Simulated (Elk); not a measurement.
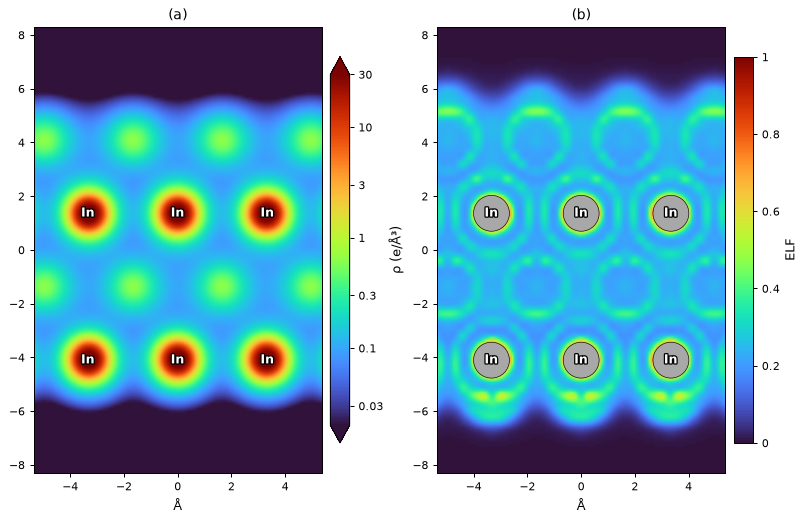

Figure. In (slab). (a) total electron density; (b) ELF on the (100) plane of the calculation cell, a cut from vacuum to vacuum. Grey discs cover the atomic cores in the ELF map.

Method: Elk, Kohn-Sham DFT of a periodic cell, RPBE, APW+lo light.

The calculation treats all electrons.

```
In
1.0
     3.33927    0.00000    0.00000
    -1.66964    2.89190    0.00000
     0.00000    0.00000   23.20746
In
4
Direct
  0.66667 0.33333 0.32317
  0.33333 0.66667 0.44131
  0.66667 0.33333 0.55869
  0.33333 0.66667 0.67683
```

What do the fields say about this system?

- The plane passes through In nuclei.
- In–In (3.34 Å): ρ is about 0.13 e/Å³ halfway; the ELF is about 0.25 at the midpoint (no shared electron pair shows on this line).
- The density dies away to nearly zero in the vacuum.

Cost: the Elk run behind this (4 atoms in its input) took 16 s on 8 threads of Arm Neoverse V2. The command was `OMP_NUM_THREADS=8 elk`. The host was shared with other jobs.
